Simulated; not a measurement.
# Run report: Ta$_{6}$VN$_{8}$, geometry relaxation (part 1 of 2)

The run: geometry relaxation of Ta$_{6}$VN$_{8}$ (defect cell, 15 atoms in the cell). Method and program: DFT PBE, scalar-relativistic, plane waves, PAW, no spin polarisation.

The structure derives from an entry of the Crystallography Open Database. It belongs to a series of runs on one base structure; here: V after trading places with the vacancy, charge +0, atoms relaxed. Figures and captions count atoms from 1; the log counts them from 0 in places.

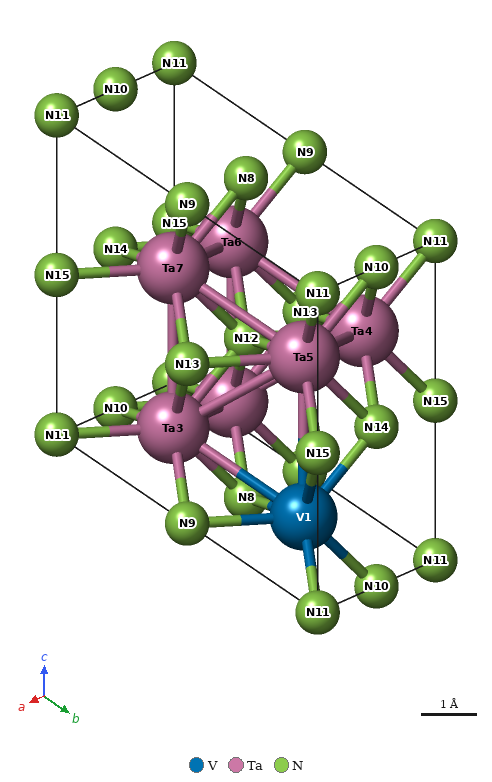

*The starting structure (ball-and-stick view of the cell of the calculation, seen slightly off an axis; atoms are numbered from 1 in the order of the input). An atom can appear more than once, as a periodic image.*

Near neighbours in the periodic cell (some may lie outside the picture): V has 6 N at 2.24 Å and 6 Ta at 2.95 Å; Ta has 6 N at 2.24 Å and 6 Ta at 2.90 to 2.95 Å; Ta has 6 N at 2.24 Å, 6 Ta at 2.90 to 2.95 Å and 2 V at 2.95 Å; N has 4 Ta at 2.24 Å and 1 V at 2.24 Å; N has 6 Ta at 2.24 Å.

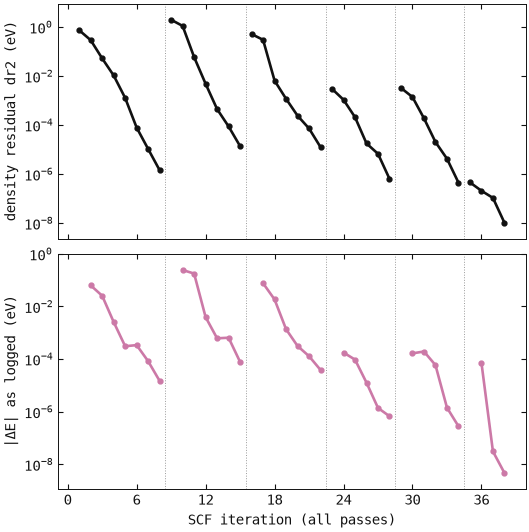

*Convergence of the self-consistent field: density residual dr2 and size of the energy change against the SCF iteration. The dotted lines part the SCF passes of the relaxation: geometry steps, rejected trials and re-solves on a re-selected basis.*

The 6 passes take 4 to 8 iterations each, 38 in all.

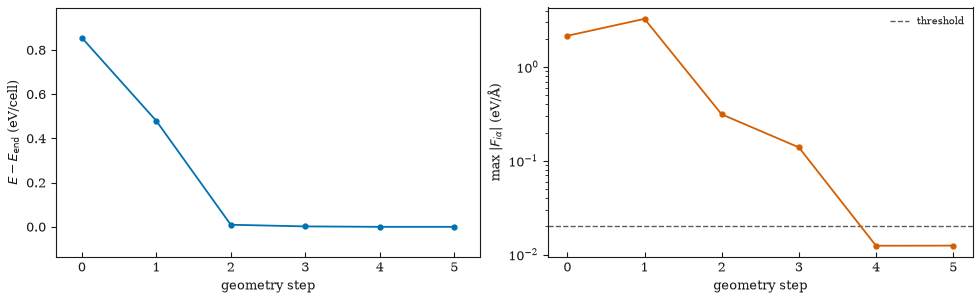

*Progress of the relaxation, step by step (the first geometry is step 0 here and step 1 in the log).*

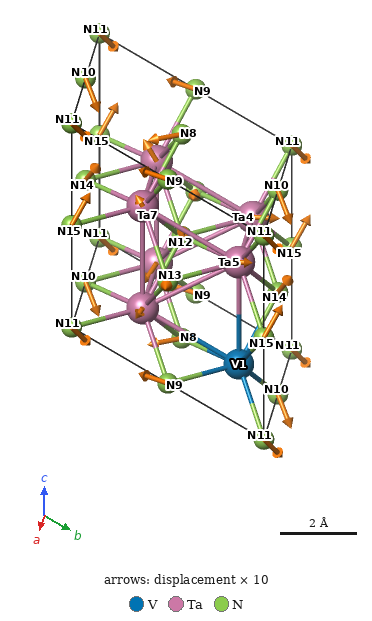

*The starting structure with the displacements as orange arrows, magnified 10 times (ball-and-stick view of the cell of the calculation, seen at an oblique angle).*

The largest moves, 0.10 Å, are those of N8, N9, N10, N11, N14 and N15. Largest moves by element: N 0.10 Å, Ta 0.07 Å. V stays in place. The lattice vectors keep their values. Distances before and after: Ta2–Ta4 2.950 → 3.076 Å, Ta3–N10 2.236 → 2.155 Å, Ta3–Ta5 2.950 → 2.886 Å, Ta3–N12 2.236 → 2.300 Å. Among the angles that change: Ta2–N13–Ta4 82.5° → 85.9°, Ta4–N14–Ta6 82.5° → 79.3°, Ta4–N14–Ta5 80.8° → 83.1°. After 5 geometry steps the energy has fallen by 0.856 eV per cell of the calculation. Largest force component: 2.2 eV/Å at the start, 0.012 eV/Å at the end. (Atoms are counted from 1 in the order of the input.)

The input that produced these results follows, with the program's output.

**Input**
```yaml
crystal:
  lattice:
    - [0.0, 0.0, -5.7955432031]
    - [5.9003693593, 0.0, 0.0]
    - [-2.9501846797, -5.1098697569, 0.0]
  atoms:
    - { symbol: V, position: [-0.25, 0.8333333333, 0.1666666667] }
    - { symbol: Ta, position: [0.25, 0.3333333333, 0.1666666667] }
    - { symbol: Ta, position: [0.75, 0.3333333333, 0.1666666667] }
    - { symbol: Ta, position: [0.25, 0.8333333333, 0.6666666667] }
    - { symbol: Ta, position: [0.75, 0.8333333333, 0.6666666667] }
    - { symbol: Ta, position: [0.25, 0.3333333333, 0.6666666667] }
    - { symbol: Ta, position: [0.75, 0.3333333333, 0.6666666667] }
    - { symbol: "N", position: [0.5, 0.5, 0.0] }
    - { symbol: "N", position: [0.0, 0.5, 0.0] }
    - { symbol: "N", position: [0.5, 0.0, 0.0] }
    - { symbol: "N", position: [0.0, 0.0, 0.0] }
    - { symbol: "N", position: [0.5, 0.5, 0.5] }
    - { symbol: "N", position: [0.0, 0.5, 0.5] }
    - { symbol: "N", position: [0.5, 0.0, 0.5] }
    - { symbol: "N", position: [0.0, 0.0, 0.5] }
basis:
  ecutwfc: 420
  xc_grid: 2
kpoints:
  mp_grid: { grid: [4, 5, 5], shift: [0.5, 0.0, 0.0] }
hamiltonian:
  xc: pbe
scf:
  occupations: { method: gaussian, width: 0.1 }
output:
  forces: true
  stress: false
  eigenvalues: true
relax:
  adjacent_minimum: "off"
  f_tol: 0.02
  max_steps: 60
```

Run as:
```bash
dft run input.yaml --threads 4 --pin off --max-ram 10240MiB --backend cpu --events-out ev --progress --plain --runs-dir out
```

**What the program printed**
```
Engine: dft, aarch64-unknown-linux-gnu
Pseudopotentials: kind: paw
Pseudopotential: V, paw, valence charge 13, recommended cutoff 420 eV (normal), V.paw
Pseudopotential: Ta, paw, valence charge 13, recommended cutoff 420 eV (normal), Ta.paw
Pseudopotential: N, paw, valence charge 5, recommended cutoff 420 eV (normal), N.paw
Functional definition: PBE
  parameter kappa = 0.804
  parameter beta = 0.06672455060314922
  exchange = pbe_x(kappa = kappa, mu = beta*pi^2/3)
  correlation = pbe_c(beta = beta)
Crystal: 15 atoms, lattice volume = 174.736 Å³
Basis set: ecut = 420 eV, 3379 PW (Γ), exchange–correlation on 80×80×80 points (8 copies of the dense FFT grid, shifted against one another)
Bands: 81, of which v1, the nominal top of the filled ones, is band 66 counted from 1 (65 counted from 0)
Symmetry: 12 space group operations
Space group: P-6m2 (ITA 187), of the structure as read, at distance tolerance 5.6e-5 Å
k-points: 10 of 100 (time reversal used)
Non-local potential: V, projectors of the file, l = 0: 3, l = 1: 2, l = 2: 3, l = 3: 1
Non-local potential: Ta, projectors of the file, l = 0: 3, l = 1: 2, l = 2: 2, l = 3: 1
Non-local potential: N, projectors of the file, l = 0: 2, l = 1: 2, l = 2: 1
PAW form: soft (Blöchl's): semilocal exchange-correlation on the pseudo side does not see the compensation charge
PAW one-centre angular grid: V, 590 points (default); XC on 64 Gauss nodes
PAW one-centre angular grid: Ta, 590 points (default); XC on 64 Gauss nodes
PAW one-centre angular grid: N, 110 points (default); XC on 64 Gauss nodes
Initial density: superposition of atomic densities (neutral atoms: chi_scale 0, normalization atom), corrected by the library's trained network
Initial wavefunctions: pseudopotential atomic-orbital guess
Functional: x = pbe(κ = 0.804, μ = 0.2195149727645171), c = pbe(β = 0.06672455060314922)
SCF iter   1: F=—  HF=-65590.608535 eV  |F-HF|=—  |Δ(HF+E_count)|=         —  Δρ=1.24e-2  dr2=7.35e-1  ethr=1.77e-3  ⟨swp⟩=6.4  Hψ=3250  notcnv=0  defer=2
preconditioner: auto → LDOS  [metal: Δε(μ)=0.046 eV  Ē_g=8.632 eV  σ=0.100 eV  W_gap=0.26  n_scr=58 (ndim 8)  ℏωp=24.3 eV  f_vac=0.011  D(μ)=9.44/eV (n_scr^D=82)  β→1.0]
SCF iter   2: F=—  HF=-65590.545453 eV  |F-HF|=—  |Δ(HF+E_count)|=   6.31e-2  Δρ=9.11e-3  dr2=2.90e-1  ethr=5.61e-4  ⟨swp⟩=2.1  Hψ=1300  notcnv=0  defer=91
SCF iter   3: F=—  HF=-65590.520102 eV  |F-HF|=—  |Δ(HF+E_count)|=   2.54e-2  Δρ=3.32e-3  dr2=5.21e-2  ethr=2.21e-4  ⟨swp⟩=2.0  Hψ=1184  notcnv=0  defer=91
SCF iter   4: F=—  HF=-65590.517541 eV  |F-HF|=—  |Δ(HF+E_count)|=   2.56e-3  Δρ=1.56e-3  dr2=1.05e-2  ethr=3.98e-5  ⟨swp⟩=2.0  Hψ=1109  notcnv=0  defer=91
SCF iter   5: F=—  HF=-65590.517847 eV  |F-HF|=—  |Δ(HF+E_count)|=   3.06e-4  Δρ=7.32e-4  dr2=1.27e-3  ethr=7.98e-6  ⟨swp⟩=2.0  Hψ=925  notcnv=0  defer=91
SCF iter   6: F=—  HF=-65590.518185 eV  |F-HF|=—  |Δ(HF+E_count)|=   3.38e-4  Δρ=2.40e-4  dr2=7.82e-5  ethr=9.72e-7  ⟨swp⟩=2.0  Hψ=1096  notcnv=0  defer=91
SCF iter   7: F=—  HF=-65590.518267 eV  |F-HF|=—  |Δ(HF+E_count)|=   8.25e-5  Δρ=1.01e-4  dr2=1.05e-5  ethr=5.97e-8  ⟨swp⟩=2.0  Hψ=1039  notcnv=0  defer=91
SCF iter   8: F=-65590.518283 eV  HF=-65590.518282 eV  |F-HF|=1.71e-6  |Δ(HF+E_count)|=   1.47e-5  Δρ=3.95e-5  dr2=1.43e-6  ethr=7.63e-9  ⟨swp⟩=13.9  Hψ=3735  notcnv=0
SCF 1 converged in 8 iterations: F = -65590.518283 eV  dr2 = 1.43e-6
  greatest PAW one-centre occupation: 1.000 electrons in one spin orbital (limit 2), on the V atom at site 0 (counted from 0), in its partial waves of l = 0
relax step   1: F+E_penalty+E_count = -65590.51828343 eV  Δ(F+E_penalty+E_count) = +0.000e0 eV  max|allowed force component| = 2.156e0 eV/Å  Δτ_max = 0.0000 Å  (8 SCF iters, dr2 threshold 1.00e-5 eV, accepted)
Initial density: handed on by an earlier stage of this run
Initial wavefunctions: those handed on with the density
iter 1 solved again at ethr=1.45e-3 eV; its pass at ethr=3.10e-3 eV (dr2=1.90e0 eV) is discarded
SCF iter   1: F=—  HF=-65591.316041 eV  |F-HF|=—  |Δ(HF+E_count)|=         —  Δρ=2.55e-2  dr2=1.96e0  ethr=1.45e-3  ⟨swp⟩=1.0  Hψ=3048  notcnv=0  defer=76
preconditioner: auto → LDOS  [metal: Δε(μ)=0.028 eV  Ē_g=8.784 eV  σ=0.100 eV  W_gap=0.15  n_scr=58 (ndim 8)  ℏωp=24.3 eV  f_vac=0.020  D(μ)=7.69/eV (n_scr^D=70)  β→1.0]
SCF iter   2: F=—  HF=-65591.074030 eV  |F-HF|=—  |Δ(HF+E_count)|=   2.42e-1  Δρ=2.01e-2  dr2=1.10e0  ethr=1.45e-3  ⟨swp⟩=3.0  Hψ=1411  notcnv=0  defer=76
SCF iter   3: F=—  HF=-65590.897053 eV  |F-HF|=—  |Δ(HF+E_count)|=   1.77e-1  Δρ=5.00e-3  dr2=5.88e-2  ethr=8.36e-4  ⟨swp⟩=2.8  Hψ=1352  notcnv=0  defer=89
SCF iter   4: F=—  HF=-65590.893132 eV  |F-HF|=—  |Δ(HF+E_count)|=   3.92e-3  Δρ=1.77e-3  dr2=4.80e-3  ethr=4.49e-5  ⟨swp⟩=2.0  Hψ=1092  notcnv=0  defer=89
SCF iter   5: F=—  HF=-65590.893743 eV  |F-HF|=—  |Δ(HF+E_count)|=   6.12e-4  Δρ=7.23e-4  dr2=4.44e-4  ethr=3.66e-6  ⟨swp⟩=2.1  Hψ=1298  notcnv=0  defer=89
SCF iter   6: F=—  HF=-65590.894389 eV  |F-HF|=—  |Δ(HF+E_count)|=   6.45e-4  Δρ=2.52e-4  dr2=8.73e-5  ethr=3.39e-7  ⟨swp⟩=2.0  Hψ=1153  notcnv=0  defer=89
SCF iter   7: F=-65590.894473 eV  HF=-65590.894466 eV  |F-HF|=6.62e-6  |Δ(HF+E_count)|=   7.75e-5  Δρ=8.69e-5  dr2=1.37e-5  ethr=6.66e-8  ⟨swp⟩=15.9  Hψ=3892  notcnv=0
SCF 2 converged in 7 iterations: F = -65590.894473 eV  dr2 = 1.37e-5
relax step   2: F+E_penalty+E_count = -65590.89447262 eV  Δ(F+E_penalty+E_count) = -3.762e-1 eV  max|allowed force component| = 3.267e0 eV/Å  Δτ_max = 0.1591 Å  (7 SCF iters, dr2 threshold 1.00e-4 eV, accepted)
SCF iter   1: F=—  HF=-65591.457032 eV  |F-HF|=—  |Δ(HF+E_count)|=         —  Δρ=1.22e-2  dr2=5.12e-1  ethr=2.48e-3  ⟨swp⟩=4.1  Hψ=1674  notcnv=0  defer=78
preconditioner: auto → LDOS  [metal: Δε(μ)=0.025 eV  Ē_g=8.756 eV  σ=0.100 eV  W_gap=0.14  n_scr=58 (ndim 8)  ℏωp=24.3 eV  f_vac=0.016  D(μ)=9.10/eV (n_scr^D=82)  β→1.0]
SCF iter   2: F=—  HF=-65591.381033 eV  |F-HF|=—  |Δ(HF+E_count)|=   7.60e-2  Δρ=9.90e-3  dr2=2.98e-1  ethr=3.91e-4  ⟨swp⟩=2.9  Hψ=1584  notcnv=0  defer=82
SCF iter   3: F=—  HF=-65591.362609 eV  |F-HF|=—  |Δ(HF+E_count)|=   1.84e-2  Δρ=2.04e-3  dr2=6.46e-3  ethr=2.27e-4  ⟨swp⟩=2.0  Hψ=1331  notcnv=0  defer=82
SCF iter   4: F=—  HF=-65591.363972 eV  |F-HF|=—  |Δ(HF+E_count)|=   1.36e-3  Δρ=8.85e-4  dr2=1.17e-3  ethr=4.93e-6  ⟨swp⟩=2.0  Hψ=1182  notcnv=0  defer=82
SCF iter   5: F=—  HF=-65591.364284 eV  |F-HF|=—  |Δ(HF+E_count)|=   3.13e-4  Δρ=3.92e-4  dr2=2.39e-4  ethr=8.95e-7  ⟨swp⟩=2.0  Hψ=1214  notcnv=0  defer=82
SCF iter   6: F=—  HF=-65591.364413 eV  |F-HF|=—  |Δ(HF+E_count)|=   1.28e-4  Δρ=1.80e-4  dr2=7.21e-5  ethr=1.82e-7  ⟨swp⟩=2.0  Hψ=1202  notcnv=0  defer=82
SCF iter   7: F=-65591.364444 eV  HF=-65591.364451 eV  |F-HF|=6.86e-6  |Δ(HF+E_count)|=   3.83e-5  Δρ=5.83e-5  dr2=1.25e-5  ethr=5.50e-8  ⟨swp⟩=14.1  Hψ=3661  notcnv=0
SCF 3 converged in 7 iterations: F = -65591.364444 eV  dr2 = 1.25e-5
relax step   3: F+E_penalty+E_count = -65591.36444409 eV  Δ(F+E_penalty+E_count) = -4.700e-1 eV  max|allowed force component| = 3.132e-1 eV/Å  Δτ_max = 0.0822 Å  (7 SCF iters, dr2 threshold 1.00e-4 eV, accepted)
SCF iter   1: F=—  HF=-65591.372233 eV  |F-HF|=—  |Δ(HF+E_count)|=         —  Δρ=9.98e-4  dr2=2.97e-3  ethr=4.73e-5  ⟨swp⟩=2.0  Hψ=1313  notcnv=0  defer=23
preconditioner: auto → LDOS  [metal: Δε(μ)=0.028 eV  Ē_g=8.744 eV  σ=0.100 eV  W_gap=0.16  n_scr=58 (ndim 8)  ℏωp=24.3 eV  f_vac=0.016  D(μ)=9.22/eV (n_scr^D=82)  β→1.0]
SCF iter   2: F=—  HF=-65591.372057 eV  |F-HF|=—  |Δ(HF+E_count)|=   1.76e-4  Δρ=6.32e-4  dr2=1.07e-3  ethr=2.27e-6  ⟨swp⟩=2.0  Hψ=1239  notcnv=0  defer=26
SCF iter   3: F=—  HF=-65591.371962 eV  |F-HF|=—  |Δ(HF+E_count)|=   9.49e-5  Δρ=2.39e-4  dr2=2.08e-4  ethr=8.14e-7  ⟨swp⟩=2.0  Hψ=1232  notcnv=0  defer=26
SCF iter   4: F=—  HF=-65591.371950 eV  |F-HF|=—  |Δ(HF+E_count)|=   1.26e-5  Δρ=7.05e-5  dr2=1.77e-5  ethr=1.59e-7  ⟨swp⟩=1.8  Hψ=753  notcnv=0  defer=26
SCF iter   5: F=—  HF=-65591.371948 eV  |F-HF|=—  |Δ(HF+E_count)|=   1.38e-6  Δρ=4.57e-5  dr2=6.67e-6  ethr=4.68e-9  ⟨swp⟩=12.4  Hψ=3887  notcnv=0
SCF iter   6: F=-65591.371947 eV  HF=-65591.371947 eV  |F-HF|=3.04e-7  |Δ(HF+E_count)|=   6.67e-7  Δρ=1.39e-5  dr2=6.37e-7  ethr=4.68e-9  ⟨swp⟩=5.0  Hψ=2802  notcnv=0
SCF 4 converged in 6 iterations: F = -65591.371947 eV  dr2 = 6.37e-7
relax step   4: F+E_penalty+E_count = -65591.37194719 eV  Δ(F+E_penalty+E_count) = -7.503e-3 eV  max|allowed force component| = 1.392e-1 eV/Å  Δτ_max = 0.0119 Å  (6 SCF iters, dr2 threshold 6.13e-6 eV, accepted)
SCF iter   1: F=—  HF=-65591.374187 eV  |F-HF|=—  |Δ(HF+E_count)|=         —  Δρ=1.02e-3  dr2=3.24e-3  ethr=1.46e-5  ⟨swp⟩=2.0  Hψ=1392  notcnv=0  defer=3
preconditioner: auto → LDOS  [metal: Δε(μ)=0.028 eV  Ē_g=8.749 eV  σ=0.100 eV  W_gap=0.16  n_scr=58 (ndim 8)  ℏωp=24.3 eV  f_vac=0.016  D(μ)=9.20/eV (n_scr^D=82)  β→1.0]
SCF iter   2: F=—  HF=-65591.374023 eV  |F-HF|=—  |Δ(HF+E_count)|=   1.64e-4  Δρ=7.39e-4  dr2=1.38e-3  ethr=2.48e-6  ⟨swp⟩=2.0  Hψ=1250  notcnv=0  defer=5
SCF iter   3: F=—  HF=-65591.373830 eV  |F-HF|=—  |Δ(HF+E_count)|=   1.93e-4  Δρ=2.35e-4  dr2=1.87e-4  ethr=1.05e-6  ⟨swp⟩=2.0  Hψ=1155  notcnv=0  defer=5
SCF iter   4: F=—  HF=-65591.373888 eV  |F-HF|=—  |Δ(HF+E_count)|=   5.85e-5  Δρ=6.75e-5  dr2=2.02e-5  ethr=1.42e-7  ⟨swp⟩=2.0  Hψ=759  notcnv=0  defer=5
SCF iter   5: F=—  HF=-65591.373887 eV  |F-HF|=—  |Δ(HF+E_count)|=   1.42e-6  Δρ=3.48e-5  dr2=4.21e-6  ethr=1.54e-8  ⟨swp⟩=2.0  Hψ=1028  notcnv=0  defer=5
SCF iter   6: F=-65591.373886 eV  HF=-65591.373887 eV  |F-HF|=1.23e-7  |Δ(HF+E_count)|=   2.78e-7  Δρ=1.26e-5  dr2=4.47e-7  ethr=9.24e-10  ⟨swp⟩=11.9  Hψ=3567  notcnv=0
SCF 5 converged in 6 iterations: F = -65591.373886 eV  dr2 = 4.47e-7
relax step   5: F+E_penalty+E_count = -65591.37388639 eV  Δ(F+E_penalty+E_count) = -1.939e-3 eV  max|allowed force component| = 1.243e-2 eV/Å  Δτ_max = 0.0093 Å  (6 SCF iters, dr2 threshold 1.21e-6 eV, accepted)
iter 1 solved again at ethr=3.47e-10 eV; its pass at ethr=3.10e-3 eV (dr2=4.55e-7 eV) is discarded
SCF iter   1: F=—  HF=-65591.373815 eV  |F-HF|=—  |Δ(HF+E_count)|=         —  Δρ=1.26e-5  dr2=4.55e-7  ethr=3.47e-10  ⟨swp⟩=1.0  Hψ=1960  notcnv=0
preconditioner: auto → LDOS  [metal: Δε(μ)=0.027 eV  Ē_g=8.750 eV  σ=0.100 eV  W_gap=0.15  n_scr=58 (ndim 8)  ℏωp=24.3 eV  f_vac=0.016  D(μ)=9.22/eV (n_scr^D=82)  β→1.0]
SCF iter   2: F=—  HF=-65591.373887 eV  |F-HF|=—  |Δ(HF+E_count)|=   7.18e-5  Δρ=8.79e-6  dr2=2.07e-7  ethr=3.47e-10  ⟨swp⟩=2.0  Hψ=1014  notcnv=0
SCF iter   3: F=—  HF=-65591.373887 eV  |F-HF|=—  |Δ(HF+E_count)|=   3.07e-8  Δρ=6.52e-6  dr2=1.06e-7  ethr=7.63e-11  ⟨swp⟩=4.5  Hψ=2551  notcnv=0
SCF iter   4: F=-65591.373887 eV  HF=-65591.373887 eV  |F-HF|=7.99e-9  |Δ(HF+E_count)|=   4.66e-9  Δρ=1.72e-6  dr2=1.03e-8  ethr=7.63e-11  ⟨swp⟩=4.1  Hψ=2415  notcnv=0
SCF 6 converged in 4 iterations: F = -65591.373887 eV  dr2 = 1.03e-8
relax step   6: F+E_penalty+E_count = -65591.37388666 eV  Δ(F+E_penalty+E_count) = -2.721e-7 eV  max|allowed force component| = 1.247e-2 eV/Å  Δτ_max = 0.0000 Å  (4 SCF iters, accepted)
SCF converged after 4 iterations
Free energy (F): -65591.373887 eV
Harris-Foulkes:  -65591.373887 eV  (|F-HF|=7.99e-9)
Internal energy: -65591.327800 eV  (E = F + TS)
E sigma→0 (E₀):  -65591.350843 eV
Entropy (-TS):   -0.046087 eV (-3.072 meV/atom)
Fermi energy:    16.491474 eV
```

Time and hardware: the PBE relaxation behind this (15 atoms in its input) needed 31 s on 4 threads of Arm Neoverse V1, with a peak memory of 0.64 GiB. The host was shared, and the program was a development build.
